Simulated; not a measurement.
# C₃H₉Bi: a spread of methods and bases, part 2 of 2

Gaussian basis; the settings change from run to run.

## Step 7: B2PLYP/def2-TZVPD

File in.yaml:

```yaml
crystal:
  periodic: [false, false, false]
  atoms:
    - {symbol: C, position_ang: [-1.117420, 1.499190, -0.251814]}
    - {symbol: Bi, position_ang: [0.654468, 0.344902, -1.030132]}
    - {symbol: C, position_ang: [1.590009, 0.163445, 1.011825]}
    - {symbol: C, position_ang: [-0.404199, -1.636761, -0.857032]}
    - {symbol: H, position_ang: [-0.808880, 2.515618, -0.006092]}
    - {symbol: H, position_ang: [-1.502589, 1.005465, 0.640152]}
    - {symbol: H, position_ang: [-1.892669, 1.533540, -1.017664]}
    - {symbol: H, position_ang: [0.829456, -0.147708, 1.727694]}
    - {symbol: H, position_ang: [2.002866, 1.127849, 1.308779]}
    - {symbol: H, position_ang: [2.390336, -0.576258, 0.979764]}
    - {symbol: H, position_ang: [0.319782, -2.445247, -0.961499]}
    - {symbol: H, position_ang: [-1.151805, -1.718793, -1.646381]}
    - {symbol: H, position_ang: [-0.888756, -1.699942, 0.117101]}
basis:
  gaussian: {orbitals: def2-TZVPD}
hamiltonian: {xc: {name: B2PLYP}}
output: {forces: true}
```

Launch:

```console
$ dft run in.yaml --threads 4 --pin off --events-out ev --progress --plain --max-ram 10444MiB
```

The program printed, cut to the lines that bear on the results:

```text
Functional definition: B2PLYP
  name "B2PLYP"
  cite "Grimme, J. Chem. Phys. 124, 034108 (2006) doi:10.1063/1.2148954"
  cite "Becke, Phys. Rev. A 38, 3098 (1988) doi:10.1103/PhysRevA.38.3098"
  cite "Lee, Yang & Parr, Phys. Rev. B 37, 785 (1988) doi:10.1103/PhysRevB.37.785"
[...]
1899 factors; integrals over basis functions are off by at most 1.2e-3 eV
[...]
mean field -9081.29573813 eV, -333.7314628530 hartree, gradient 3.1e-6 eV, S^2 0.000000; 0 other end points of the search recorded, 0 dependent functions left out
7 core orbitals not correlated: weight in the atoms' cores, before any rotation towards them, 1.000 or more for the frozen orbitals, at most 0.000 for the correlated occupied ones
reference -9081.29593591 eV, -333.7314701211 hartree; 18, 18 occupied and 223, 223 virtual orbitals, 1899 factors
second order -31.99599943 eV of doubles, -0.00000000 eV of singles
[...]
Atom 3 at    -0.404199    -1.636761    -0.857032 Å, force    -0.087211    -0.165780     0.011642 eV/Å
Atom 4 at    -0.808880     2.515618    -0.006092 Å, force    -0.014525    -0.036686    -0.009685 eV/Å
Atom 5 at    -1.502589     1.005465     0.640152 Å, force     0.010678     0.016246    -0.027452 eV/Å
Atom 6 at    -1.892669     1.533540    -1.017664 Å, force     0.027771     0.001785     0.029658 eV/Å
Atom 7 at     0.829456    -0.147708     1.727694 Å, force     0.024499     0.009619    -0.020990 eV/Å
Atom 8 at     2.002866     1.127849     1.308779 Å, force    -0.013011    -0.037378    -0.009159 eV/Å
Atom 9 at     2.390336    -0.576258     0.979764 Å, force    -0.028090     0.029155     0.003682 eV/Å
Atom 10 at     0.319782    -2.445247    -0.961499 Å, force    -0.029347     0.028080     0.002672 eV/Å
Atom 11 at    -1.151805    -1.718793    -1.646381 Å, force     0.028168    -0.000340     0.029379 eV/Å
Atom 12 at    -0.888756    -1.699942     0.117101 Å, force     0.014365     0.000558    -0.030395 eV/Å
Dipole moment:     0.026219     0.013956    -0.041384 e Å
```

Run time: 21 s. Hardware: 4 threads of Arm Neoverse V2, shared host; peak memory 0.98 GiB.

Largest force 0.259 eV/Å, dipole 0.24 D.

## Step 8: SPW92/def2-SVP

This run has atoms shaken by 0.15 Å.

File in.yaml:

```yaml
crystal:
  periodic: [false, false, false]
  atoms:
    - {symbol: C, position_ang: [-0.972345, 1.495629, -0.236467]}
    - {symbol: Bi, position_ang: [0.526746, 0.287916, -1.183931]}
    - {symbol: C, position_ang: [1.718185, -0.005432, 1.107432]}
    - {symbol: C, position_ang: [-0.558002, -1.647819, -0.899505]}
    - {symbol: H, position_ang: [-0.853526, 2.378830, -0.073919]}
    - {symbol: H, position_ang: [-1.593370, 0.814033, 0.493475]}
    - {symbol: H, position_ang: [-1.656831, 1.458477, -0.991852]}
    - {symbol: H, position_ang: [0.776618, -0.311682, 1.607458]}
    - {symbol: H, position_ang: [1.851386, 1.316592, 1.376281]}
    - {symbol: H, position_ang: [2.437952, -0.447982, 0.967270]}
    - {symbol: H, position_ang: [0.444303, -2.228128, -0.960259]}
    - {symbol: H, position_ang: [-1.133759, -1.699968, -1.504044]}
    - {symbol: H, position_ang: [-0.922664, -1.770094, -0.182884]}
basis:
  gaussian: {orbitals: def2-SVP}
hamiltonian: {xc: {name: SPW92}}
output: {forces: true}
```

Launched as before.

The program printed, cut to the lines that bear on the results:

```text
Functional definition: SPW92
  name "SPW92"
  cite "Dirac, Proc. Camb. Phil. Soc. 26, 376 (1930) doi:10.1017/S0305004100016108"
  cite "Slater, Phys. Rev. 81, 385 (1951) doi:10.1103/PhysRev.81.385"
  cite "Perdew & Wang, Phys. Rev. B 45, 13244 (1992) doi:10.1103/PhysRevB.45.13244"
[...]
1272 factors; their error is unknown
[...]
mean field -9046.66014364 eV, -332.4586282322 hartree, gradient 1.4e-5 eV, S^2 0.000000; 0 other end points of the search recorded, 0 dependent functions left out
[...]
reference -9046.66017651 eV, -332.4586294404 hartree; 25, 25 occupied and 88, 88 virtual orbitals, 1272 factors
Total energy: -9046.66017651 eV, -332.4586294404 hartree
Atom 0 at    -0.972345     1.495629    -0.236467 Å, force    -2.330121   -12.314613     0.928463 eV/Å
Atom 1 at     0.526746     0.287916    -1.183931 Å, force     2.332559    -0.335237     1.191233 eV/Å
[...]
Atom 3 at    -0.558002    -1.647819    -0.899505 Å, force    25.057533     4.236056    -5.965667 eV/Å
Atom 4 at    -0.853526     2.378830    -0.073919 Å, force     1.977724    11.546387     2.952612 eV/Å
Atom 5 at    -1.593370     0.814033     0.493475 Å, force     1.408675     1.481075    -0.320503 eV/Å
Atom 6 at    -1.656831     1.458477    -0.991852 Å, force    -2.625913     0.153263    -3.093124 eV/Å
Atom 7 at     0.776618    -0.311682     1.607458 Å, force     0.677818    -0.419782     0.179110 eV/Å
Atom 8 at     1.851386     1.316592     1.376281 Å, force    -0.080983    -4.130878    -0.750307 eV/Å
Atom 9 at     2.437952    -0.447982     0.967270 Å, force    14.849170    -9.343645    -2.377026 eV/Å
Atom 10 at     0.444303    -2.228128    -0.960259 Å, force    -1.942597     0.042060    -0.283137 eV/Å
Atom 11 at    -1.133759    -1.699968    -1.504044 Å, force   -13.096879    -1.813673   -15.322362 eV/Å
Atom 12 at    -0.922664    -1.770094    -0.182884 Å, force   -10.002814    -3.151069    21.386361 eV/Å
Dipole moment:    -0.181076     0.021304    -0.137692 e Å
```

Wall time 0.75 s (4 threads of Arm Neoverse V2, shared host).

Largest force 26.104 eV/Å, dipole 1.10 D.

## Step 9: RPA/ANO-RCC-VTZP

This run has a point charge of -1.00 e beside it, correlated electrons set to outside_noble_gas, high accuracy, the search for lower states set to off.

File in.yaml:

```yaml
crystal:
  periodic: [false, false, false]
  atoms:
    - {symbol: C, position_ang: [-1.117420, 1.499190, -0.251814]}
    - {symbol: Bi, position_ang: [0.654468, 0.344902, -1.030132]}
    - {symbol: C, position_ang: [1.590009, 0.163445, 1.011825]}
    - {symbol: C, position_ang: [-0.404199, -1.636761, -0.857032]}
    - {symbol: H, position_ang: [-0.808880, 2.515618, -0.006092]}
    - {symbol: H, position_ang: [-1.502589, 1.005465, 0.640152]}
    - {symbol: H, position_ang: [-1.892669, 1.533540, -1.017664]}
    - {symbol: H, position_ang: [0.829456, -0.147708, 1.727694]}
    - {symbol: H, position_ang: [2.002866, 1.127849, 1.308779]}
    - {symbol: H, position_ang: [2.390336, -0.576258, 0.979764]}
    - {symbol: H, position_ang: [0.319782, -2.445247, -0.961499]}
    - {symbol: H, position_ang: [-1.151805, -1.718793, -1.646381]}
    - {symbol: H, position_ang: [-0.888756, -1.699942, 0.117101]}
basis:
  gaussian: {orbitals: ANO-RCC-VTZP, point_charges: [{charge: -1.00, position_ang: [6.073, -0.670, 0.466]}]}
hamiltonian: {xc: {name: PBE}}
correlation: {method: rpa, electrons: outside_noble_gas}
accuracy: high
scf: {lower_state_search: off}
```

Launched as before.

The program printed, cut to the lines that bear on the results:

```text
Functional definition: PBE
  name "PBE"
  cite "Perdew, Burke & Ernzerhof, Phys. Rev. Lett. 77, 3865 (1996) doi:10.1103/PhysRevLett.77.3865"
  parent pbe
[...]
5850 factors; integrals over basis functions are off by at most 6.2e-9 eV
[...]
mean field -589399.13282312 eV, -21660.0186221684 hartree, gradient 3.2e-8 eV, S^2 0.000000; 0 other end points of the search recorded, 0 dependent functions left out
42 core orbitals not correlated: weight in the atoms' cores, before any rotation towards them, 0.996 or more for the frozen orbitals, at most 0.003 for the correlated occupied ones
reference -589204.05039518 eV, -21652.8494751732 hartree; 13, 13 occupied and 254, 254 virtual orbitals, 5850 factors
Total energy: -589235.81726193 eV, -21654.0168859939 hartree
Relativity: scalar
Checks for a lower state left out: stability, starts, cluster_reference, orbital_swaps, neighbouring_geometries, increment
```

It took 3.1 min on 4 threads of Arm Neoverse V2, shared host; peak memory 4 GiB.

## Step 10: All runs side by side

```csv
level,charge,multiplicity,geometry,functions,energy (eV),time
PBE0-DH/x2c-TZVPPall,0,3,"relaxed, point charge",302,-589228.283,2 min
PBE0/def2-TZVP,0,1,relaxed,197,-9095.675,3.3 s
LC-wPBE/def2-TZVP,0,1,relaxed,197,-9098.494,3 s
r2SCAN0/def2-SVP,0,1,relaxed,113,-9094.245,2.4 s
PBE/x2c-TZVPPall,0,1,shaken,302,-589391.610,6 s
B2PLYP/def2-TZVPD,0,1,relaxed,248,-9089.935,21 s
SPW92/def2-SVP,0,1,shaken,113,-9046.660,0.75 s
RPA/ANO-RCC-VTZP,0,1,"relaxed, point charge",309,-589235.817,3.1 min
```

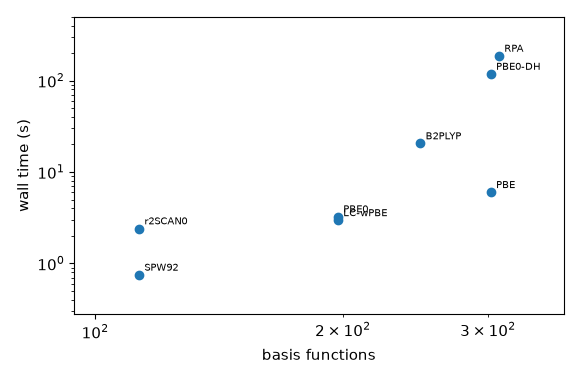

Wall time against the number of basis functions (shared host).

## Step 11: Results

The summary covers parts 1 to 2.

| quantity | value |
| --- | --- |
| runs | 8 |
| quickest | SPW92/def2-SVP, 0.75 s |
| slowest | RPA/ANO-RCC-VTZP, 3.1 min |
| spread of total energies, same state and geometry | 8.6 eV |
| dipole, same state and geometry | 0.17 to 0.25 D |

RPA/ANO-RCC-VTZP took 248 times as long as SPW92/def2-SVP. The jobs differ in tasks and options as well as level. The totals spread over 9 eV; they can't be compared across methods or bases. At the PBE0-D4/def2-TZVP geometry and in the same state, runs without warnings or point charges leave forces up to 0.66 eV/Å (LC-wPBE/def2-TZVP), against 26.1 eV/Å where the atoms were moved.
